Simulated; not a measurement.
# Charge state −1 of F_O in Al2O3 (R-3c)

Aim: the structure, spin and electronic states of F_O in Al2O3 (R-3c) with charge −1. The model is a cell of 80 host atoms with 1 O taken out and 1 F put in.

Program: an electronic-structure code. Level of theory: plane-wave PAW DFT, PBE; relaxation and single points of a defect supercell at fixed charge in a uniform background. Results are calculated unless marked as measured.

## Step 1: Set-up

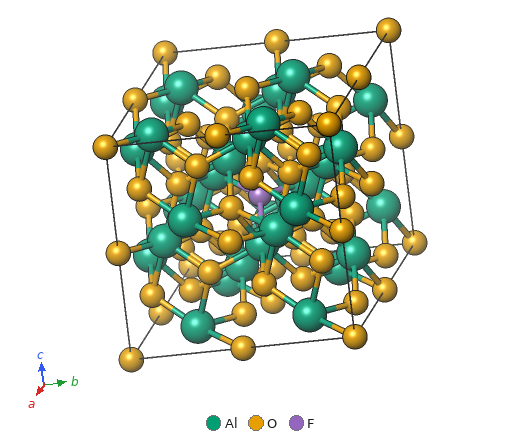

Start, viewed slightly off an axis; aluminium teal, oxygen orange, fluorine purple. Bonds to atoms that aren't drawn are left out. Some periodic images of atoms are drawn too.

The cell holds 80 atoms: 32 Al, 47 O and 1 F. Cell: a = 10.361 Å, b = 10.361 Å, c = 10.361 Å, α = 55.3°, β = 55.3°, γ = 55.3°. It derives from Al2O3 (space group R-3c). Nearest the centre at fractional (0.625, 0.278, 0.472): F49 at 0.00 Å, Al2 at 1.87 Å, Al41 at 1.87 Å, Al53 at 1.99 Å, Al54 at 1.99 Å, O16 at 2.55 Å, O80 at 2.55 Å, O18 at 2.65 Å. The cell carries charge −1.

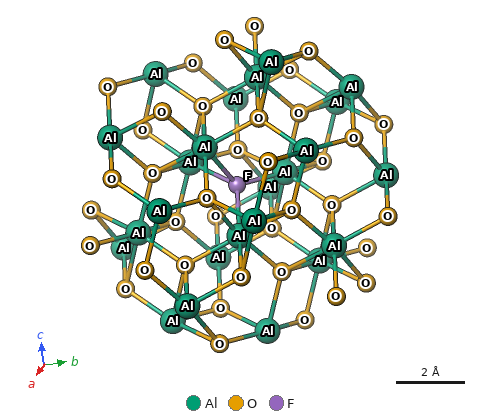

The atoms within 5 Å of the centre.

Coordinates:

```xyz
80
Lattice="4.8079 2.7758 8.7484 -4.8079 2.7758 8.7484 0.0000 -5.5517 8.7484" Properties=species:S:1:pos:R:3 pbc="T T T"
Al    0.0000    0.0000    8.5020
Al    0.0000    0.0000   11.1819
Al    0.0000    0.0000    1.9407
Al    0.0000    0.0000    4.6206
O     0.9320   -1.3879    5.4678
O     1.6680    0.1132    7.6549
O    -1.6680   -0.1132    5.4678
O     0.7360    1.5011    5.4678
O    -0.7360   -1.5011    7.6549
O    -0.9320    1.3879    7.6549
Al    0.0000   -2.7758   12.8762
Al    0.0000   -2.7758   15.5562
Al    0.0000   -2.7758    6.3149
Al    0.0000   -2.7758    8.9948
O     0.9320   -4.1637    9.8420
O     1.6680   -2.6626   12.0291
O    -1.6680   -2.8890    9.8420
O     0.7360   -1.2747    9.8420
O    -0.7360   -4.2769   12.0291
O    -0.9320   -1.3879   12.0291
Al   -2.4039    1.3879   12.8762
Al   -2.4039    1.3879   15.5562
Al   -2.4039    1.3879    6.3149
Al   -2.4039    1.3879    8.9948
O    -1.4719    0.0000    9.8420
O    -0.7360    1.5011   12.0291
O    -4.0719    1.2747    9.8420
O    -1.6680    2.8890    9.8420
O    -3.1399   -0.1132   12.0291
O    -3.3360    2.7758   12.0291
Al   -2.4039   -1.3879   17.2504
Al   -2.4039   -1.3879   19.9304
Al   -2.4039   -1.3879   10.6891
Al   -2.4039   -1.3879   13.3691
O    -1.4719   -2.7758   14.2162
O    -0.7360   -1.2747   16.4033
O    -4.0719   -1.5011   14.2162
O    -1.6680    0.1132   14.2162
O    -3.1399   -2.8890   16.4033
O    -3.3360    0.0000   16.4033
Al    2.4039    1.3879   12.8762
Al    2.4039    1.3879   15.5562
Al    2.4039    1.3879    6.3149
Al    2.4039    1.3879    8.9948
O     3.3360    0.0000    9.8420
O     4.0719    1.5011   12.0291
O     0.7360    1.2747    9.8420
O     3.1399    2.8890    9.8420
F     1.6680   -0.1132   12.0291
O     1.4719    2.7758   12.0291
Al    2.4039   -1.3879   17.2504
Al    2.4039   -1.3879   19.9304
Al    2.4039   -1.3879   10.6891
Al    2.4039   -1.3879   13.3691
O     3.3360   -2.7758   14.2162
O     4.0719   -1.2747   16.4033
O     0.7360   -1.5011   14.2162
O     3.1399    0.1132   14.2162
O     1.6680   -2.8890   16.4033
O     1.4719    0.0000   16.4033
Al    0.0000    2.7758   17.2504
Al    0.0000    2.7758   19.9304
Al    0.0000    2.7758   10.6891
Al    0.0000    2.7758   13.3691
O     0.9320    1.3879   14.2162
O     1.6680    2.8890   16.4033
O    -1.6680    2.6626   14.2162
O     0.7360    4.2769   14.2162
O    -0.7360    1.2747   16.4033
O    -0.9320    4.1637   16.4033
Al    0.0000    0.0000   21.6246
Al    0.0000    0.0000   24.3046
Al    0.0000    0.0000   15.0633
Al    0.0000    0.0000   17.7433
O     0.9320   -1.3879   18.5904
O     1.6680    0.1132   20.7775
O    -1.6680   -0.1132   18.5904
O     0.7360    1.5011   18.5904
O    -0.7360   -1.5011   20.7775
O    -0.9320    1.3879   20.7775
```

The host's dielectric constants go in as inputs: (3.29, 3.29, 3.26) for the electrons alone, (9.66, 9.66, 11.75) with the ions, from a response run on this crystal (DFPT, PBEsol) at that run's own cell.

The cell's shortest repeat is 9.6 Å.

## Step 2: Relaxation, PBE

Random displacements of about 0.05 Å break the site symmetry at the start, so that the relaxation can reach a distorted minimum if there is one. Forces are taken at the zone centre alone. The cell holds 1 electron more than the neutral one, with a uniform background that keeps it neutral on the whole.

qm1.relax_smeared/input.yaml reads:

```yaml
crystal:
  lattice:
    - [2.40394176, 1.38791642, 4.3742071]
    - [-2.40394176, 1.38791642, 4.3742071]
    - [0.0, -2.77583285, 4.3742071]
  atoms:
    - { symbol: Al, position: [0.64788771, 0.64788771, 0.64788771] }
    - { symbol: Al, position: [0.85211229, 0.85211229, 0.85211229] }
    - { symbol: Al, position: [0.14788771, 0.14788771, 0.14788771] }
    - { symbol: Al, position: [0.35211229, 0.35211229, 0.35211229] }
    - { symbol: O, position: [0.44385086, 0.05614914, 0.75] }
    - { symbol: O, position: [0.94385086, 0.25, 0.55614914] }
    - { symbol: O, position: [0.05614914, 0.75, 0.44385086] }
    - { symbol: O, position: [0.75, 0.44385086, 0.05614914] }
    - { symbol: O, position: [0.25, 0.55614914, 0.94385086] }
    - { symbol: O, position: [0.55614914, 0.94385086, 0.25] }
  supercell: [2, 2, 2]
  defects: [{ substitution: { at: 48, symbol: F } }]
total_charge: -1
basis:
  ecutwfc: 420
  xc_grid: 2
hamiltonian:
  xc: pbe
  pseudopotentials: { kind: paw, paw: { folder: soft_1 } }
kpoints:
  mp_grid: { grid: [1, 1, 1] }
scf:
  occupations: { method: fermi_dirac, width: 0.01 }
  max_iter: 80
output:
  forces: true
  charged_corrections: { epsilon: [3.29, 3.29, 3.26], static_epsilon: [9.66, 9.66, 11.75] }
relax:
  f_tol: 0.01
  max_steps: 80
  random_displacement: { amplitude: 0.05, seed: 6392 }
checkpoint:
  write: "../qm1.relax_smeared.run"
  compress: false
  write_wavefunctions: true
  write_every: 100000
```

On the command line:

```sh
dft run input.yaml --threads 4 --pin off --max-ram 7536MiB --backend cpu --events-out ev --progress --plain --runs-dir out
```

Numbers of over 12 decimals in the logs are rounded to 6 here.

What it wrote:

```text
[... repeated set-up lines and file paths are left out, and long positions are rounded to six places ...]
Engine: dft, aarch64-unknown-linux-gnu
Pseudopotentials: kind: paw
Pseudopotential: Al, paw, valence charge 3, recommended cutoff 420 eV (normal), soft_1/Al.paw
Pseudopotential: O, paw, valence charge 6, recommended cutoff 420 eV (normal), soft_1/O.paw
Pseudopotential: F, paw, valence charge 7, recommended cutoff 420 eV (normal), soft_1/F.paw
Functional definition: PBE
  parameter kappa = 0.804
  parameter beta = 0.066725
  exchange = pbe_x(kappa = kappa, mu = beta*pi^2/3)
  correlation = pbe_c(beta = beta)
Crystal: 80 atoms, lattice volume = 700.532 Å³
Basis set: ecut = 420 eV, 13721 PW (Γ), exchange–correlation on 144×144×144 points (8 copies of the dense FFT grid, shifted against one another)
Bands: 273, of which v1, the nominal top of the filled ones, is band 193 counted from 1 (192 counted from 0)
Symmetry: 1 space group operations
k-points: 1
Non-local potential: Al, projectors of the file, l = 0: 2, l = 1: 2, l = 2: 1
Non-local potential: O, projectors of the file, l = 0: 2, l = 1: 2, l = 2: 1
Non-local potential: F, projectors of the file, l = 0: 2, l = 1: 2, l = 2: 1
PAW form: soft (Blöchl's): semilocal exchange-correlation on the pseudo side does not see the compensation charge
PAW one-centre angular grid: Al, 110 points (default); XC on 64 Gauss nodes
PAW one-centre angular grid: O, 110 points (default); XC on 64 Gauss nodes
PAW one-centre angular grid: F, 110 points (default); XC on 64 Gauss nodes
Initial density: superposition of atomic densities (chi_scale 0.1, normalization cell, long waves kept (reshape's long-wave potential 0.31 eV rms))
Initial wavefunctions: pseudopotential atomic-orbital guess
Functional: x = pbe(κ = 0.804, μ = 0.219515), c = pbe(β = 0.066725)
SCF iter   1: F=—  HF=-44811.038746 eV  |F-HF|=—  |Δ(HF+E_count)|=         —  Δρ=1.29e-1  dr2=1.20e2  ethr=3.10e-3  ⟨swp⟩=6.0  Hψ=1158  notcnv=0  defer=50
preconditioner: auto → Resta (q_TF=auto, 2.470 Å⁻¹)  ε∞=3.3  [insulator: Δε(μ)=2.393 eV  Ē_g=18.052 eV  σ=0.010 eV  W_gap=1.00  n_scr=174 (ndim 8)  ℏωp=27.6 eV  f_vac=0.000  D(μ)=0.00/eV (n_scr^D=0)  ε∞_Penn≈3.3]
SCF iter   2: F=—  HF=-44780.443792 eV  |F-HF|=—  |Δ(HF+E_count)|=    3.06e1  Δρ=4.52e-2  dr2=8.14e0  ethr=3.10e-3  ⟨swp⟩=4.0  Hψ=666  notcnv=0  defer=74
SCF iter   3: F=—  HF=-44779.047763 eV  |F-HF|=—  |Δ(HF+E_count)|=    1.40e0  Δρ=2.21e-2  dr2=2.31e0  ethr=2.11e-3  ⟨swp⟩=2.0  Hψ=513  notcnv=0  defer=74
SCF iter   4: F=—  HF=-44778.829242 eV  |F-HF|=—  |Δ(HF+E_count)|=   2.19e-1  Δρ=7.37e-3  dr2=2.30e-1  ethr=5.99e-4  ⟨swp⟩=4.0  Hψ=474  notcnv=0  defer=74
SCF iter   5: F=—  HF=-44778.786339 eV  |F-HF|=—  |Δ(HF+E_count)|=   4.29e-2  Δρ=1.29e-3  dr2=1.01e-2  ethr=5.97e-5  ⟨swp⟩=5.0  Hψ=408  notcnv=0  defer=74
SCF iter   6: F=—  HF=-44778.792700 eV  |F-HF|=—  |Δ(HF+E_count)|=   6.36e-3  Δρ=3.16e-4  dr2=6.52e-4  ethr=2.62e-6  ⟨swp⟩=5.0  Hψ=360  notcnv=0  defer=74
SCF iter   7: F=—  HF=-44778.793721 eV  |F-HF|=—  |Δ(HF+E_count)|=   1.02e-3  Δρ=2.32e-4  dr2=3.18e-4  ethr=1.69e-7  ⟨swp⟩=2.0  Hψ=472  notcnv=0  defer=74
SCF iter   8: F=—  HF=-44778.793688 eV  |F-HF|=—  |Δ(HF+E_count)|=   3.30e-5  Δρ=5.81e-5  dr2=2.36e-5  ethr=8.23e-8  ⟨swp⟩=2.0  Hψ=380  notcnv=0  defer=74
SCF iter   9: F=-44778.793689 eV  HF=-44778.793690 eV  |F-HF|=3.07e-7  |Δ(HF+E_count)|=   2.12e-6  Δρ=1.49e-5  dr2=1.69e-6  ethr=6.48e-10  ⟨swp⟩=3.0  Hψ=817  notcnv=0
SCF 1 converged in 9 iterations: F = -44778.793689 eV  dr2 = 1.69e-6
  greatest PAW one-centre occupation: 0.938 electrons in one spin orbital (limit 2), on the F atom at site 48 (counted from 0), in its partial waves of l = 0
relax step   1: F+E_penalty+E_count = -44778.79368949 eV  Δ(F+E_penalty+E_count) = +0.000e0 eV  max|allowed force component| = 2.624e0 eV/Å  Δτ_max = 0.0000 Å  (9 SCF iters, dr2 threshold 2.50e-6 eV, accepted)
[... the SCF cycles and remarks between the steps are left out from here to the last step ...]
relax step   2: F+E_penalty+E_count = -44780.30449673 eV  Δ(F+E_penalty+E_count) = -1.511e0 eV  max|allowed force component| = 1.589e0 eV/Å  Δτ_max = 0.0656 Å  (5 SCF iters, dr2 threshold 1.00e-4 eV, accepted)
relax step   3: F+E_penalty+E_count = -44781.15781092 eV  Δ(F+E_penalty+E_count) = -8.533e-1 eV  max|allowed force component| = 1.035e-1 eV/Å  Δτ_max = 0.1056 Å  (5 SCF iters, dr2 threshold 1.00e-4 eV, accepted)
relax step   4: F+E_penalty+E_count = -44781.16253408 eV  Δ(F+E_penalty+E_count) = -4.723e-3 eV  max|allowed force component| = 2.620e-2 eV/Å  Δτ_max = 0.0242 Å  (5 SCF iters, dr2 threshold 6.70e-7 eV, accepted)
SCF iter   1: F=—  HF=-44781.162222 eV  |F-HF|=—  |Δ(HF+E_count)|=         —  Δρ=1.39e-4  dr2=1.07e-4  ethr=3.16e-7  ⟨swp⟩=4.0  Hψ=646  notcnv=0  defer=71
SCF iter   2: F=—  HF=-44781.162193 eV  |F-HF|=—  |Δ(HF+E_count)|=   2.89e-5  Δρ=6.97e-5  dr2=2.66e-5  ethr=2.76e-8  ⟨swp⟩=2.0  Hψ=333  notcnv=0  defer=71
SCF iter   3: F=—  HF=-44781.162749 eV  |F-HF|=—  |Δ(HF+E_count)|=   5.57e-4  Δρ=2.58e-5  dr2=2.90e-6  ethr=6.90e-9  ⟨swp⟩=2.0  Hψ=395  notcnv=0  defer=71
SCF iter   4: F=—  HF=-44781.162749 eV  |F-HF|=—  |Δ(HF+E_count)|=   5.41e-7  Δρ=6.14e-6  dr2=1.99e-7  ethr=7.50e-10  ⟨swp⟩=2.0  Hψ=395  notcnv=0  defer=71
SCF iter   5: F=-44781.162749 eV  HF=-44781.162749 eV  |F-HF|=1.44e-9  |Δ(HF+E_count)|=   1.64e-8  Δρ=1.25e-6  dr2=8.51e-9  ethr=2.59e-11  ⟨swp⟩=4.0  Hψ=808  notcnv=0
SCF 5 converged in 5 iterations: F = -44781.162749 eV  dr2 = 8.51e-9
relax step   5: F+E_penalty+E_count = -44781.16274895 eV  Δ(F+E_penalty+E_count) = -2.149e-4 eV  max|allowed force component| = 2.608e-3 eV/Å  Δτ_max = 0.0037 Å  (5 SCF iters, accepted)
NSCF: frozen V_eff on 1 k-points
the band table was solved once a step of the walk had ended and its energy, with any forces and stress, was formed, with the checks that follow a solve (1299 applications of the Hamiltonian). They found nothing against the state; [...]
SCF converged after 5 iterations
Free energy (F): -44781.162749 eV
Harris-Foulkes:  -44781.162749 eV  (|F-HF|=1.44e-9)
Internal energy: -44781.162749 eV  (E = F + TS)
E sigma→0 (E₀):  -44781.162749 eV
Fermi energy:    14.151684 eV
--- Per-component energies (eV) ---
  E_band       = 404.650436
  E_kinetic    = 9152.229424
  E_local      = -16165.160495  (includes V_loc(G=0)·N_el)
  E_nonlocal   = 2841.534321
  E_hartree    = 6147.207904
  E_xc         = -4749.230715
  E_vxc        = -5463.622349  (∫ρ·V_xc dr)
  E_paw        = -22899.854750  (= ΣΔE_a)
  E_vpaw       = -2254.782866  (= ΣTr[D̂ρ^β])
  E_aug_tail   = 0.037701  (compensation charges beyond the density's cutoff)
  E_ewald      = -19107.926139
  E_smearing   = -0.000000  (= −TS)
  E_closure    = -0.000000  (closes the sum)
  E_deformation_potential = -18.127320  (in the stress; not in F)
  Σ components = -44781.162749   (vs F -44781.162749, Δ=0.00e0)
--- Forces (eV/Å), atoms counted from 1 ---
  atom   1  Al    -0.00020892     0.00055843     0.00005427
  atom   2  Al     0.00163038    -0.00039388     0.00065260
  [... 13 atoms left out ...]
  atom  16  O      0.00000003     0.00074092     0.00008809
  [... 1 atom left out ...]
  atom  18  O      0.00050165     0.00044470     0.00095773
  [... 22 atoms left out ...]
  atom  41  Al    -0.00076180    -0.00101947    -0.00061393
  [... 7 atoms left out ...]
  atom  49  F     -0.00140870     0.00260806     0.00024229
  [... 3 atoms left out ...]
  atom  53  Al     0.00013936    -0.00003812    -0.00013880
  atom  54  Al    -0.00025446    -0.00063761     0.00001211
  [... 3 atoms left out ...]
  atom  58  O     -0.00075788    -0.00029032    -0.00132089
  [... 6 atoms left out ...]
  atom  65  O      0.00061144    -0.00056714    -0.00115503
  [... 14 atoms left out ...]
  atom  80  O     -0.00051771     0.00044779     0.00016494
  max |Σ_I F_I| component: 1.25e-5 eV/Å
--- Charged-cell corrections in eV (Makov–Payne, q = -1.000 e, ε = [9.660, 9.660, 11.750]) ---
  F (periodic)     = -44781.162749  (uncorrected; the corrections below are reported, never added to it)
  E_corr1          = +0.227064  (monopole, q²α_M/2ε̄L, of the cell on which ε is isotropic)
  F Makov-Payne    = -44780.935685  (F + E_corr1; no measured alignment; for a localised charge, not one spread in a band: unchecked)
  no potential alignment in this run, which stands beside a crystal: run the host's input off dft write-host-input, and read the two finished runs by dft place-levels (neither reads a slab, a wire or a sheet, whose cell leaves a vacuum)
--- Band table (eV) ---
  k-point 0: bands = ["-16.4664", "-11.6216", "-10.7466", "-10.6735", [... 265 left out ...] "20.1587", "20.2156", "20.2273", "20.2624"]
--- Relaxed structure (5 steps of the walk, 5 accepted, 0 SCFs on fresh bases) ---
  F+E_penalty+E_count = -44781.16274895 eV   max|allowed force component| = 2.608e-3 eV/Å
  atoms:
    - { symbol: Al, position: [0.322696, 0.321971, 0.322056] }
    - { symbol: Al, position: [0.411263, 0.435977, 0.421282] }
    [... 13 atoms left out ...]
    - { symbol: O, position: [0.475110, 0.126026, 0.772443] }
    [... 1 atom left out ...]
    - { symbol: O, position: [0.376228, 0.222519, 0.527571] }
    [... 22 atoms left out ...]
    - { symbol: Al, position: [0.838446, 0.328404, 0.313722] }
    [... 7 atoms left out ...]
    - { symbol: F, position: [0.624853, 0.293246, 0.456442] }
    [... 3 atoms left out ...]
    - { symbol: Al, position: [0.569051, 0.062294, 0.580866] }
    - { symbol: Al, position: [0.680664, 0.168826, 0.687396] }
    [... 3 atoms left out ...]
    - { symbol: O, position: [0.873487, 0.222120, 0.527175] }
    [... 6 atoms left out ...]
    - { symbol: O, position: [0.723948, 0.527182, 0.373477] }
    [... 14 atoms left out ...]
    - { symbol: O, position: [0.774598, 0.977249, 0.623665] }
```

It took 42 s on 4 threads of Arm Neoverse N1, shared host; peak memory 0.97 GiB.

Step by step:

```
step  energy less that of the first step (eV)  largest force component (eV/Å)
   1                                   0.0000                          2.6241
   2                                  -1.5108                          1.5895
   3                                  -2.3641                          0.1035
   4                                  -2.3688                          0.0262
   5                                  -2.3691                          0.0026
```

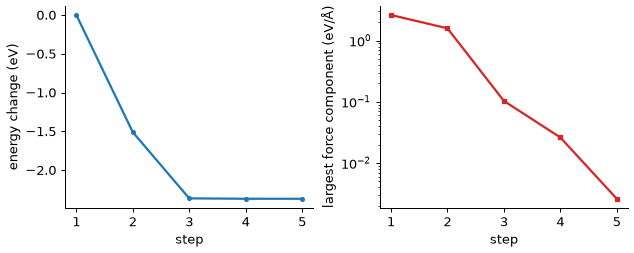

Energy and largest force along the relaxation.

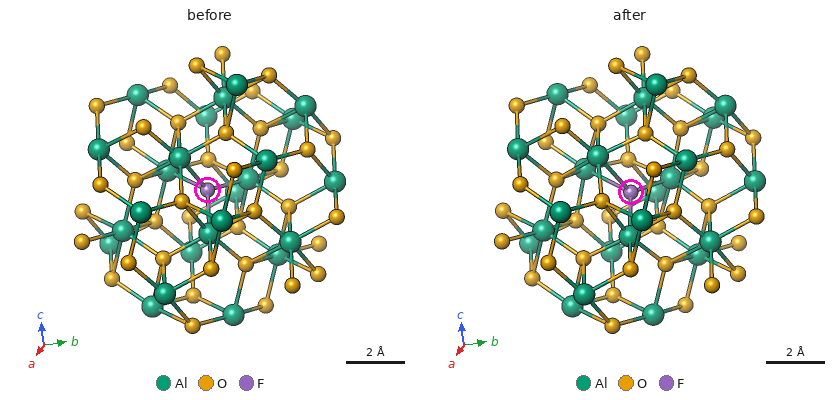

Before and after: the atoms that start within 5 Å of the centre. F49, which moves most, is ringed if it is among them.

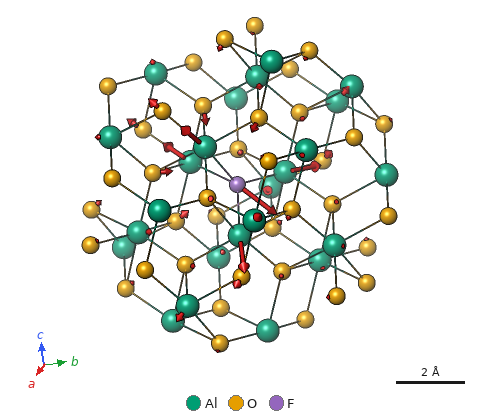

Displacements in the relaxation from the typed sites near the centre, exaggerated, the mean shift taken out; the longest in the cell stands for 0.15 Å.

The atoms that moved most (Å, from the sites as typed, ahead of the random displacement, the mean shift of all atoms taken out):

```csv
atom,dx,dy,dz,length
F49,-0.074,0.129,0.000,0.149
Al2,-0.120,0.014,-0.080,0.145
Al41,0.047,0.111,0.080,0.145
Al53,0.032,-0.083,-0.080,0.120
Al54,0.056,-0.069,0.080,0.120
O77,0.021,-0.040,-0.022,0.050
O55,0.024,-0.038,0.022,0.050
O80,-0.043,0.014,0.008,0.046
```

The largest force component ends at 0.0026 eV/Å, within the tolerance of 0.01 eV/Å. The energy fell by 2.37 eV, counted from the randomly displaced start.

Neighbours of F49 at the end:

```csv
atom,distance (Å)
Al2,1.948
Al41,1.948
Al53,2.222
Al54,2.222
O80,2.636
O16,2.636
O18,2.663
O58,2.663
O47,2.669
O65,2.669
```

(Continued in part 2 of 2.)

[Logs are printed without paths, hosts, clocks, repeated set-up lines and the standing remarks that a program may print on its own settings, such as how far it seeks lower states.]

[Hosts, paths, dates, database ids (printed as entryN), source tags and the programs' standing remarks are cut or masked in the printed files.]

[A defect's name tells the site on which it was built; relaxed atoms can leave that site.]

[For some hosts the program warned that the k-mesh of the response run may be too coarse for force constants and the static dielectric constant; such warnings are not shown here.]
